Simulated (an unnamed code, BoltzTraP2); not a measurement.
# Carriers in SiC (Moissanite 3C)

How do electrons and holes move in SiC (Moissanite 3C)? Find the band edges, their curvature and the transport coefficients against doping.

Main program and level: unnamed code; DFT LDA, scalar-relativistic, plane waves, PAW.

## (1) Set-up

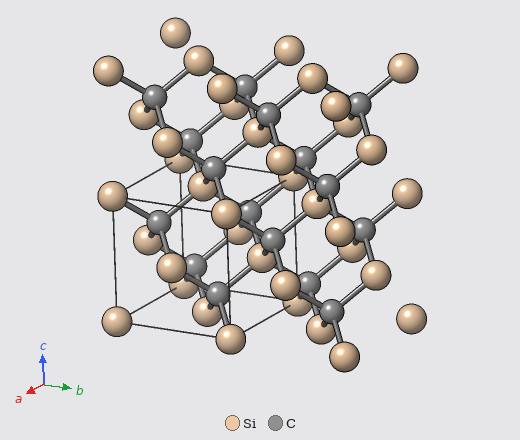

Start, viewed slightly off an axis; silicon light orange, carbon grey. 1×2×2 cells are drawn. This picture shows the conventional cell, with its axes. Bonds to atoms that aren't drawn are left out. Some periodic images of atoms are drawn too.

Structure file:

```cif
data_structure
_symmetry_space_group_name_H-M 'F-43m'
_symmetry_Int_Tables_number 216
_cell_length_a 4.3580
_cell_length_b 4.3580
_cell_length_c 4.3580
_cell_angle_alpha 90.000
_cell_angle_beta 90.000
_cell_angle_gamma 90.000
_cell_volume 82.77
loop_
_atom_site_label
_atom_site_type_symbol
_atom_site_symmetry_multiplicity
_atom_site_Wyckoff_symbol
_atom_site_fract_x
_atom_site_fract_y
_atom_site_fract_z
_atom_site_occupancy
Si1 Si 4 a 0.00000 0.00000 0.00000 1
C1 C 4 c 0.25000 0.25000 0.25000 1
```

## (2) A first look on a coarse mesh

A cheap first run: it tells metal from semiconductor and sets the mesh and the occupations of what follows.

input.yaml

```yaml
crystal:
  lattice:
    - [0.0, 2.179, 2.179]
    - [2.179, 0.0, 2.179]
    - [2.179, 2.179, 0.0]
  atoms:
    - { symbol: Si, position: [0.0, 0.0, 0.0] }
    - { symbol: C, position: [0.75, 0.75, 0.75] }
kpoints:
  mp_grid: { grid: [8, 8, 8] }
hamiltonian:
  xc: lda
scf:
  occupations: { method: gaussian, width: 0.1 }
output:
  forces: true
  stress: true
  eigenvalues: true
```

The run is started by

```
$ dft run input.yaml --threads 2 --pin off --max-ram 5120MiB --backend cpu --events-out ev --progress --plain --runs-dir out
```

Numbers of over 12 decimals in the logs are rounded to 6 here.

The program printed:

```text
Engine: dft, aarch64-unknown-linux-gnu
Pseudopotentials: kind: paw
Pseudopotential: Si, paw, valence charge 4, recommended cutoff 420 eV (normal), Si.paw
Pseudopotential: C, paw, valence charge 4, recommended cutoff 420 eV (normal), C.paw
Functional definition: SPW92
  exchange = slater_x
  correlation = pw_c
Crystal: 2 atoms, lattice volume = 20.692 Å³
Basis set: ecut = 420 eV, 411 PW (Γ)
Bands: 8, of which v1, the nominal top of the filled ones, is band 4 counted from 1 (3 counted from 0)
Symmetry: 24 space group operations
Space group: F-43m (ITA 216), of the structure as read, at distance tolerance 2.7e-5 Å
k-points: 29 of 512 (time reversal used)
Non-local potential: Si, projectors of the file, l = 0: 2, l = 1: 2, l = 2: 2
Non-local potential: C, projectors of the file, l = 0: 2, l = 1: 2, l = 2: 1
PAW form: soft (Blöchl's): semilocal exchange-correlation on the pseudo side does not see the compensation charge
PAW frozen core: Si, regenerated for the run's functional, and the local potential with it (the file was generated under x = pbe(κ = 0.804, μ = 0.219515), c = pbe(β = 0.066725))
PAW frozen core: C, regenerated for the run's functional, and the local potential with it (the file was generated under x = pbe(κ = 0.804, μ = 0.219515), c = pbe(β = 0.066725))
PAW one-centre angular grid: Si, 110 points (default); XC on 64 Gauss nodes
PAW one-centre angular grid: C, 110 points (default); XC on 64 Gauss nodes
Initial density: superposition of atomic densities (neutral atoms: chi_scale 0, normalization atom), corrected by the library's trained network
Initial wavefunctions: pseudopotential atomic-orbital guess
Functional: x = slater, c = lda
SCF iter   1: F=—  HF=-852.197405 eV  |F-HF|=—  |Δ(HF+E_count)|=         —  Δρ=7.61e-3  dr2=1.25e-2  ethr=1.77e-3  ⟨swp⟩=5.3  Hψ=1871  notcnv=0
preconditioner: auto → none  [insulator: Δε(μ)=1.242 eV  Ē_g=13.885 eV  σ=0.100 eV  W_gap=1.00  n_scr=0 (ndim 8)  ℏωp=23.1 eV  f_vac=0.000  D(μ)=0.00/eV (n_scr^D=0)  ε∞_Penn≈3.8]
SCF iter   2: F=—  HF=-852.194027 eV  |F-HF|=—  |Δ(HF+E_count)|=   3.38e-3  Δρ=3.54e-3  dr2=1.29e-3  ethr=1.56e-4  ⟨swp⟩=1.3  Hψ=485  notcnv=0
SCF iter   3: F=—  HF=-852.193678 eV  |F-HF|=—  |Δ(HF+E_count)|=   3.48e-4  Δρ=1.47e-3  dr2=1.77e-4  ethr=1.61e-5  ⟨swp⟩=2.6  Hψ=338  notcnv=0
SCF iter   4: F=—  HF=-852.193635 eV  |F-HF|=—  |Δ(HF+E_count)|=   4.34e-5  Δρ=2.48e-4  dr2=5.46e-6  ethr=2.21e-6  ⟨swp⟩=1.0  Hψ=232  notcnv=0
SCF iter   5: F=—  HF=-852.193636 eV  |F-HF|=—  |Δ(HF+E_count)|=   9.18e-7  Δρ=1.25e-5  dr2=1.38e-8  ethr=6.83e-8  ⟨swp⟩=1.7  Hψ=294  notcnv=0
SCF iter   6: F=-852.193636 eV  HF=-852.193636 eV  |F-HF|=5.76e-11  |Δ(HF+E_count)|=   4.76e-9  Δρ=1.58e-6  dr2=1.84e-10  ethr=1.73e-10  ⟨swp⟩=1.9  Hψ=753  notcnv=0
SCF 1 converged in 6 iterations: F = -852.193636 eV  dr2 = 1.84e-10
  greatest PAW one-centre occupation: 0.637 electrons in one spin orbital (limit 2), on the C atom at site 1 (counted from 0), in its partial waves of l = 0
SCF converged after 6 iterations
Free energy (F): -852.193636 eV
Harris-Foulkes:  -852.193636 eV  (|F-HF|=5.76e-11)
Internal energy: -852.193636 eV  (E = F + TS)
E sigma→0 (E₀):  -852.193636 eV
Fermi energy:    9.903087 eV
--- Per-component energies (eV) ---
  E_band       = 27.050034
  E_kinetic    = 135.709343
  E_local      = -106.266863  (includes V_loc(G=0)·N_el)
  E_nonlocal   = 53.906257
  E_hartree    = 31.776277
  E_xc         = -104.703463
  E_vxc        = -109.365151  (∫ρ·V_xc dr)
  E_paw        = -577.978583  (= ΣΔE_a)
  E_vpaw       = -10.486055  (= ΣTr[D̂ρ^β])
  E_aug_tail   = 0.000012  (compensation charges beyond the density's cutoff)
  E_ewald      = -284.783780
  E_core_change = 0.147163  (= ΣΔE_core)
  E_smearing   = -0.000000  (= −TS)
  E_closure    = -0.000000  (closes the sum)
  Σ components = -852.193636   (vs F -852.193636, Δ=0.00e0)
--- Forces (eV/Å), atoms counted from 1 ---
  atom   1  Si    -0.00000000     0.00000000     0.00000000
  atom   2  C      0.00000000    -0.00000000    -0.00000000
  max |Σ_I F_I| component: 3.70e-17 eV/Å
--- Stress (GPa, compression-positive) ---
       -4.426918      -0.000000      -0.000000
        0.000000      -4.426918       0.000000
       -0.000000       0.000000      -4.426918
  P = ⅓ Tr σ = -4.4269 GPa (-44.269 kbar)
--- Band table (eV; the first three rows and the last of 29) ---
  k-point 0: bands = ["-6.0742", "9.2450", "9.2450", "9.2450", "15.5117", "16.4434", "16.4434", "16.4434"]
  k-point 1: bands = ["-5.7685", "7.7748", "9.0432", "9.0432", "15.6891", "16.7930", "16.7930", "16.9950"]
  k-point 2: bands = ["-4.8730", "4.9736", "8.6367", "8.6367", "15.1792", "17.0484", "17.0484", "18.4876"]
  k-point 28: bands = ["-0.7285", "2.2095", "4.2273", "4.5363", "14.3832", "18.5740", "18.6079", "18.8651"]
```

Wall time 0.4 s (2 threads of Arm Neoverse V2, shared host); peak memory 0.24 GiB; 0.67 s of CPU time.

Numbers from this step:

```yaml
free_energy: -852.1936 eV
pressure: -4.427 GPa
energy_per_atom: -426.0968 eV
volume_per_atom: 10.35 Å³
vbm_k: 0, 0, 0
cbm_k: 0, -0.5, -0.5
gap_on_the_ground_state_mesh: 1.316 eV
direct_gap_on_the_ground_state_mesh: 4.509 eV
```

The cell starts stretched (-4.4 GPa), and the mesh shows a gap of 1.32 eV.

## (3) Relaxing the structure

Gaps and masses hang on the geometry, which is therefore relaxed at this level first.

input.yaml, the sections that differ from step 2:

```yaml
kpoints:
  mp_grid: { grid: [10, 10, 10] }
scf:
  occupations: { method: gaussian, width: 0.02 }
output:
  forces: true
  stress: true
  eigenvalues: true
  write_density: true
  write_potential: true
  elf: true
  volumetric_format: npy
relax:
  adjacent_minimum: "off"
  f_tol: 0.005
  max_steps: 80
  cell: { stress_tol: 0.05 }
# crystal, hamiltonian: as in step 2
```

The program printed:

```text
[...]
Crystal: 2 atoms, lattice volume = 20.692 Å³
Basis set: ecut = 420 eV, 411 PW (Γ)
Bands: 8, of which v1, the nominal top of the filled ones, is band 4 counted from 1 (3 counted from 0)
Symmetry: 24 space group operations
[...]
k-points: 47 of 1000 (time reversal used)
[...]
SCF iter   1: F=—  HF=-852.198615 eV  |F-HF|=—  |Δ(HF+E_count)|=         —  Δρ=7.66e-3  dr2=1.27e-2  ethr=1.77e-3  ⟨swp⟩=6.2  Hψ=3178  notcnv=0
[...]
SCF iter   6: F=-852.194827 eV  HF=-852.194827 eV  |F-HF|=6.71e-11  |Δ(HF+E_count)|=   5.32e-9  Δρ=1.62e-6  dr2=1.99e-10  ethr=1.42e-10  ⟨swp⟩=4.9  Hψ=1777  notcnv=0
SCF 1 converged in 6 iterations: F = -852.194827 eV  dr2 = 1.99e-10
[...]
relax step   1: F+E_penalty+E_count = -852.19482739 eV  Δ(F+E_penalty+E_count) = +0.000e0 eV  max|allowed force component| = 4.071e-16 eV/Å  Δτ_max = 0.0000 Å  P = -4.424 GPa  Ω = 20.692 Å³  (6 SCF iters, dr2 threshold 1.00e-7 eV, accepted)
Crystal: 2 atoms, lattice volume = 20.474 Å³
[...]
iter 1 solved again at ethr=2.46e-5 eV; its pass at ethr=3.10e-3 eV (dr2=1.97e-3 eV) is discarded
[...]
SCF iter   4: F=-852.199807 eV  HF=-852.199807 eV  |F-HF|=6.32e-9  |Δ(HF+E_count)|=   2.84e-6  Δρ=2.28e-5  dr2=6.05e-8  ethr=2.50e-9  ⟨swp⟩=6.2  Hψ=2140  notcnv=0
SCF 2 converged in 4 iterations: F = -852.199807 eV  dr2 = 6.05e-8
[...]
relax step   2: F+E_penalty+E_count = -852.19980703 eV  Δ(F+E_penalty+E_count) = -4.980e-3 eV  max|allowed force component| = 1.342e-16 eV/Å  Δτ_max = 0.0000 Å  P = -2.093 GPa  Ω = 20.474 Å³  energy of the carried Pulay correction = +5.403e-4 eV  (4 SCF iters, dr2 threshold 2.00e-7 eV, accepted)
Crystal: 2 atoms, lattice volume = 20.283 Å³
[...]
SCF iter   4: F=-852.201512 eV  HF=-852.201512 eV  |F-HF|=4.73e-9  |Δ(HF+E_count)|=   2.28e-6  Δρ=2.12e-5  dr2=5.19e-8  ethr=2.50e-9  ⟨swp⟩=6.1  Hψ=2081  notcnv=0
SCF 3 converged in 4 iterations: F = -852.201512 eV  dr2 = 5.19e-8
[...]
relax step   3: F+E_penalty+E_count = -852.20151202 eV  Δ(F+E_penalty+E_count) = -1.705e-3 eV  max|allowed force component| = 2.035e-16 eV/Å  Δτ_max = 0.0000 Å  P = +0.060 GPa  Ω = 20.283 Å³  energy of the carried Pulay correction = +1.021e-3 eV  (4 SCF iters, dr2 threshold 2.00e-7 eV, accepted)
[...]
relax step   4: F+E_penalty+E_count = -852.20149978 eV  Δ(F+E_penalty+E_count) = +1.225e-5 eV  max|allowed force component| = 1.434e-16 eV/Å  Δτ_max = 0.0000 Å  P = +0.000 GPa  Ω = 20.288 Å³  energy of the carried Pulay correction = +1.007e-3 eV  (3 SCF iters, dr2 threshold 8.87e-9 eV, accepted)
[...]
relax step   5: F+E_penalty+E_count = -852.20053160 eV  Δ(F+E_penalty+E_count) = +9.682e-4 eV  max|allowed force component| = 1.388e-16 eV/Å  Δτ_max = 0.0000 Å  P = -0.077 GPa  Ω = 20.288 Å³  stress off target by 7.74e-2 GPa  SCF on the basis re-selected at this cell (its energy is not comparable with the rows above)  (5 SCF iters)
[...]
relax step   6: F+E_penalty+E_count = -852.20055029 eV  Δ(F+E_penalty+E_count) = -1.869e-5 eV  max|allowed force component| = 1.480e-16 eV/Å  Δτ_max = 0.0000 Å  P = +0.000 GPa  Ω = 20.281 Å³  energy of the carried Pulay correction = +1.705e-5 eV  (3 SCF iters, dr2 threshold 1.50e-8 eV, accepted)
[...]
SCF iter   3: F=-852.200550 eV  HF=-852.200550 eV  |F-HF|=6.82e-13  |Δ(HF+E_count)|=  4.30e-10  Δρ=2.23e-7  dr2=5.25e-12  ethr=1.00e-12  ⟨swp⟩=4.0  Hψ=1682  notcnv=0
SCF 7 converged in 3 iterations: F = -852.200550 eV  dr2 = 5.25e-12
relax step   7: F+E_penalty+E_count = -852.20055029 eV  Δ(F+E_penalty+E_count) = -7.143e-10 eV  max|allowed force component| = 1.619e-16 eV/Å  Δτ_max = 0.0000 Å  P = +0.000 GPa  Ω = 20.281 Å³  stress off target by 2.23e-4 GPa  SCF on the basis re-selected at this cell (its energy is not comparable with the rows above)  (3 SCF iters)
basis re-selected at this cell: Δ(F+E_penalty+E_count) = -7.143e-10 eV, ΔP = +0.000 GPa vs the last step (what re-selecting the basis moved, of the pressure what is left beyond the Pulay correction that the steps carried, after the strain that the cell walked since its last selection, with what the two solves' SCF thresholds leave and, on support functions, any second-order correction that the steps lacked; it is no  [...]
SCF converged after 3 iterations
Free energy (F): -852.200550 eV
[...]
Internal energy: -852.200550 eV  (E = F + TS)
E sigma→0 (E₀):  -852.200550 eV
Fermi energy:    10.147404 eV
[...]
--- Stress (GPa, compression-positive) ---
        0.000223      -0.000000      -0.000000
        0.000000       0.000223       0.000000
        0.000000       0.000000       0.000223
  P = ⅓ Tr σ = 0.0002 GPa (0.002 kbar)
--- Band table (eV; the first three rows and the last of 47) ---
[...]
--- Relaxed structure (5 steps of the walk, 5 accepted, 2 SCFs on fresh bases) ---
  F+E_penalty+E_count = -852.20055029 eV   max|allowed force component| = 1.619e-16 eV/Å   (the final SCF, on the basis selected at the relaxed cell)
  cell:  # Å, volume = 20.2812 Å³
    - [0, 2.164484, 2.164484]
    - [2.164484, 0, 2.164484]
    - [2.164484, 2.164484, 0]
  atoms:
    - { symbol: Si, position: [0, 0, 0] }
    - { symbol: C, position: [0.750000, 0.750000, 0.750000] }
```

Elapsed: 3.8 s, on 2 threads; peak memory 0.27 GiB; 7 s of CPU time.

Step by step:

```tsv
step	energy less that of the first step (eV)	largest force component (eV/Å)	pressure (GPa)	volume (Å³)
1	0.0000	0.0000	-4.42	20.69
2	-0.0050	0.0000	-2.09	20.47
3	-0.0067	0.0000	0.06	20.28
4	-0.0067	0.0000	0.00	20.29
5*	-0.0057	0.0000	-0.08	20.29
6	-0.0057	0.0000	0.00	20.28
7*	-0.0057	0.0000	0.00	20.28
```

Relaxation steps marked * repeat the geometry before them on a plane-wave basis chosen anew for their cell, so energy and pressure can jump there.

The run keeps the 24 symmetry operations that it works with, so distortions that break them were not tested.

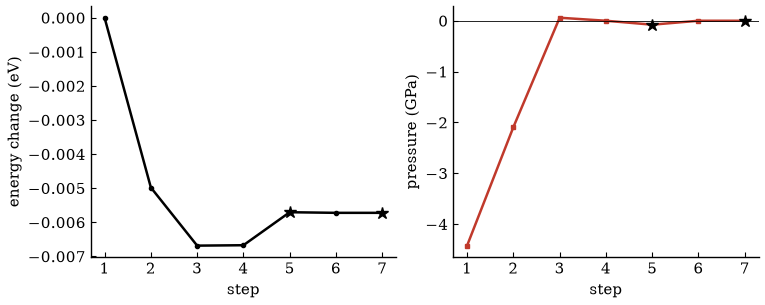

Energy and pressure along the relaxation. Stars mark steps on a basis chosen anew.

```tsv
conventional cell, symmetrised	before	after	change
a (Å)	4.358	4.329	-0.7 %
b (Å)	4.358	4.329	-0.7 %
c (Å)	4.358	4.329	-0.7 %
volume (Å³/atom)	10.35	10.14	-2.0 %
```

Final coordinates:

```cif
data_structure
_symmetry_space_group_name_H-M 'P 1'
_symmetry_Int_Tables_number 1
_cell_length_a 3.0610
_cell_length_b 3.0610
_cell_length_c 3.0610
_cell_angle_alpha 60.000
_cell_angle_beta 60.000
_cell_angle_gamma 60.000
_cell_volume 20.28
loop_
_atom_site_label
_atom_site_type_symbol
_atom_site_fract_x
_atom_site_fract_y
_atom_site_fract_z
_atom_site_occupancy
Si1 Si 0.00000 0.00000 0.00000 1
C2 C 0.75000 0.75000 0.75000 1
```

This step gave:

| Quantity | Value |
| --- | --- |
| free energy | -852.2006 eV |
| pressure | 2.23e-4 GPa |
| energy per atom | -426.1003 eV |
| volume per atom | 10.14 Å³ |
| gap on the ground-state mesh | 1.300 eV |
| direct gap on the ground-state mesh | 4.532 eV |

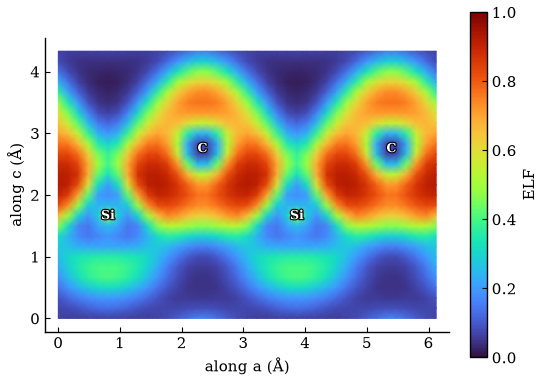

ELF in the ac plane of a cell with a along [110], b along [-110] and c along [001] of the cube at fractional y = 0.000, with atoms of Si and C within 0.2 Å of it. It is the smooth field of the valence electrons, not physical close to the nuclei. The map starts off the cell's origin, so that atoms lie inside it.

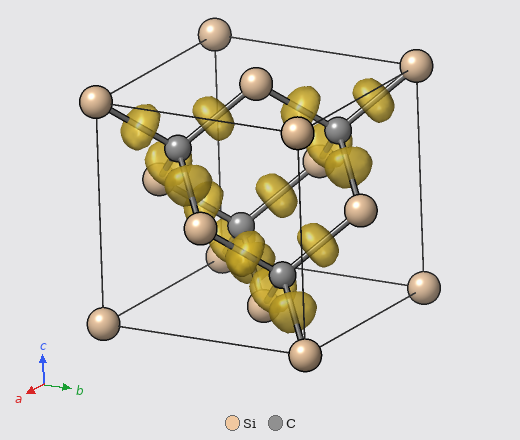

Surface of ELF = 0.84. Bonds to atoms that aren't drawn are left out.

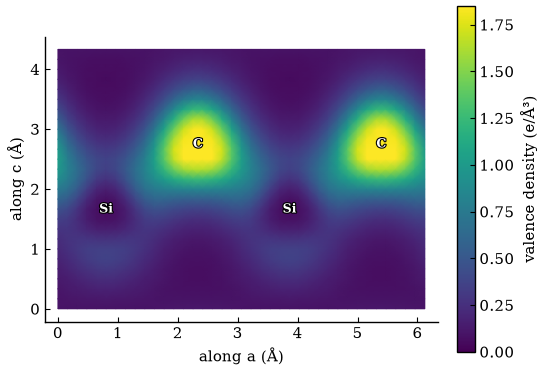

Valence density in the ac plane of a cell with a along [110], b along [-110] and c along [001] of the cube at fractional y = 0.000, with atoms of Si and C within 0.2 Å of it. It is the smooth field of the valence electrons, not physical close to the nuclei. The map starts off the cell's origin, so that atoms lie inside it.

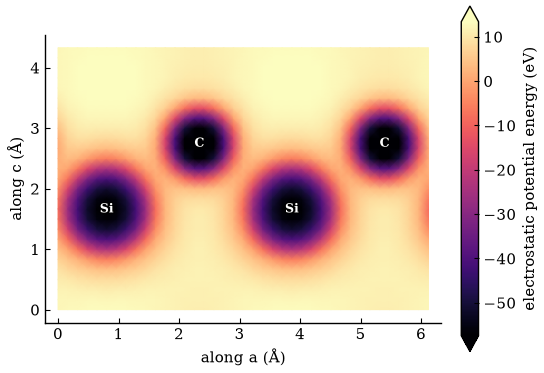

Electrostatic potential energy in the ac plane of a cell with a along [110], b along [-110] and c along [001] of the cube at fractional y = 0.000, with atoms of Si and C within 0.2 Å of it. With pseudopotentials it is smooth inside the atoms' cores, unlike the true potential. The map starts off the cell's origin, so that atoms lie inside it.

## (4) Tight relaxation

The runs that follow take small differences, which need a base closer to rest than an ordinary relaxation gives.

input.yaml

```yaml
crystal:
  lattice:
    - [0.0, 2.1644841104, 2.1644841104]
    - [2.1644841104, 0.0, 2.1644841104]
    - [2.1644841104, 2.1644841104, 0.0]
  atoms:
    - { symbol: Si, position: [0.0, 0.0, 0.0] }
    - { symbol: C, position: [0.75, 0.75, 0.75] }
kpoints:
  mp_grid: { grid: [10, 10, 10] }
hamiltonian:
  xc: lda
scf:
  occupations: { method: fixed }
output:
  forces: true
  stress: true
  eigenvalues: true
relax:
  adjacent_minimum: "off"
  f_tol: 0.001
  max_steps: 60
  cell: { stress_tol: 0.01 }
```

The program printed:

```text
[...]
Crystal: 2 atoms, lattice volume = 20.281 Å³
Basis set: ecut = 420 eV, 411 PW (Γ)
Bands: 8, of which v1, the nominal top of the filled ones, is band 4 counted from 1 (3 counted from 0)
Symmetry: 24 space group operations
[...]
k-points: 47 of 1000 (time reversal used)
[...]
P = ⅓ Tr σ = 0.0002 GPa (0.002 kbar)
--- Band table (eV; the first three rows and the last of 47) ---
[...]
--- Relaxed structure (1 steps of the walk, 1 accepted, 1 SCFs on fresh bases) ---
[...]
cell:  # Å, volume = 20.2812 Å³
    - [0.0, 2.1644841104, 2.1644841104]
    - [2.1644841104, 0.0, 2.1644841104]
    - [2.1644841104, 2.1644841104, 0.0]
  atoms:
    - { symbol: Si, position: [0.0, 0.0, 0.0] }
    - { symbol: C, position: [0.75, 0.75, 0.75] }
[key lines of the parts left out:]
SCF converged after 4 iterations
Free energy (F): -852.200550 eV
Fermi energy:    9.497164 eV
```

Elapsed: 1.1 s, on 2 threads; peak memory 0.26 GiB; 2.1 s of CPU time.

Little changed from the start: no atom moved by 0.005 Å and no cell edge by 0.1 %.

Numbers from this step:

```yaml
pressure: 2.26e-4 GPa
```

## (5) Bands over the whole zone

A mesh of 24×24×24 points at fixed density shows where the extrema lie and feeds the interpolation.

input.yaml, the sections that differ from step 4:

```yaml
kpoints:
  mp_grid: { grid: [10, 10, 10] }
  band_path:
    path:
      - [[0.0, 0.0, 0.0], [-0.5, -0.5, 0.0], [-0.375, -0.375, 0.25]]
      - [[-0.375, 0.0, 0.375], [0.0, 0.0, 0.0], [0.0, 0.0, 0.5], [-0.5, -0.25, 0.25], [-0.5, -0.5, 0.0]]
    npoints: 8
scf:
  occupations: { method: gaussian, width: 0.01 }
  n_extra_bands: 8
output:
  eigenvalues: true
  boltztrap: { nscf_kmesh: [24, 24, 24] }
checkpoint:
  read: start.run
  write: ck
  compress: false
  write_wavefunctions: false
  write_every: 100000
# crystal, hamiltonian: as in step 4
# relax: removed
```

The program printed:

```text
[...]
Crystal: 2 atoms, lattice volume = 20.281 Å³
Basis set: ecut = 420 eV, 411 PW (Γ)
Bands: 12, of which v1, the nominal top of the filled ones, is band 4 counted from 1 (3 counted from 0)
Symmetry: 24 space group operations
[...]
k-points: 47 of 1000 (time reversal used)
[...]
SCF iter   2: F=-852.200550 eV  HF=-852.200550 eV  |F-HF|=6.14e-12  |Δ(HF+E_count)|=  4.37e-10  Δρ=1.78e-7  dr2=7.35e-12  ethr=1.00e-12  ⟨swp⟩=4.1  Hψ=1827  notcnv=0
SCF 1 converged in 2 iterations: F = -852.200550 eV  dr2 = 7.35e-12
[...]
NSCF: frozen V_eff on 50 k-points
[...]
SCF converged after 2 iterations
Free energy (F): -852.200550 eV
[...]
Internal energy: -852.200550 eV  (E = F + TS)
E sigma→0 (E₀):  -852.200550 eV
Fermi energy:    10.147404 eV
[...]
--- Band table (eV; the first three rows and the last of 47) ---
  k-point 0: bands = [-5.9791, 9.4972, 9.4972, 9.4972, 16.0003, 16.8350, 16.8350, 16.8350, ... 4 higher]
  k-point 1: bands = [-5.7800, 8.4967, 9.3627, 9.3627, 16.1820, 17.0800, 17.0800, 17.1614, ... 4 higher]
  k-point 2: bands = [-5.1906, 6.3676, 9.0531, 9.0531, 15.8286, 17.4354, 17.4354, 18.3757, ... 4 higher]
  k-point 46: bands = [-0.5546, 2.3117, 4.5932, 4.8298, 14.1470, 17.5580, 19.6034, 20.7246, ... 4 higher]
```

It took 3.6 s on 2 threads; peak memory 0.28 GiB; 7 s of CPU time.

The electronic bands at the labelled points (eV, zero at the Fermi level of the run; v1 is the highest filled band, c1 the lowest empty one):

```tsv
point	v3	v2	v1	c1	c2
Γ	-0.65	-0.65	-0.65	5.85	6.69
X	-8.53	-3.88	-3.88	0.65	3.61
U	-7.98	-6.32	-3.28	2.41	7.12
jump to K	-7.98	-6.32	-3.28	2.41	7.12
Γ	-0.65	-0.65	-0.65	5.85	6.69
L	-9.31	-1.71	-1.71	4.91	6.57
W	-7.71	-5.76	-5.43	4.52	8.88
X	-8.53	-3.88	-3.88	0.65	3.61
```

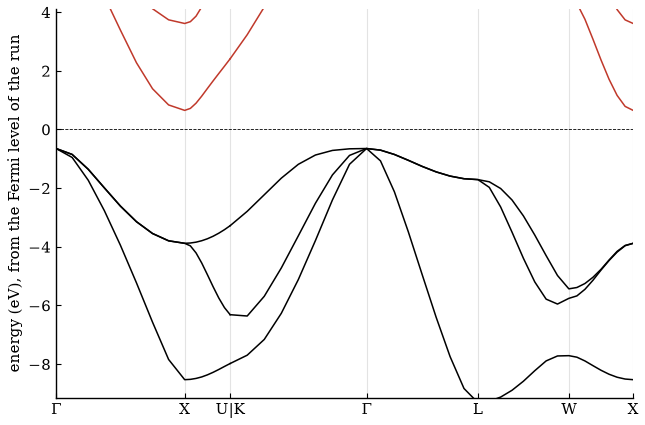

Electronic bands along the path; lines of filled and empty bands in two colours.

The path shows an indirect gap of 1.30 eV (valence top at Γ, conduction bottom at X). The least direct gap is 4.53 eV.

(Part 1 of 2 ends here.)

[Launcher and loader lines and one remark on files are left out of these logs.]

[Logs are printed without paths, hosts, clocks, repeated set-up lines and the standing remarks that a program may print on its own settings, such as how far it seeks lower states.]

[Hosts, paths, dates, database ids (printed as entryN), source tags and the programs' standing remarks are cut or masked in the printed files.]
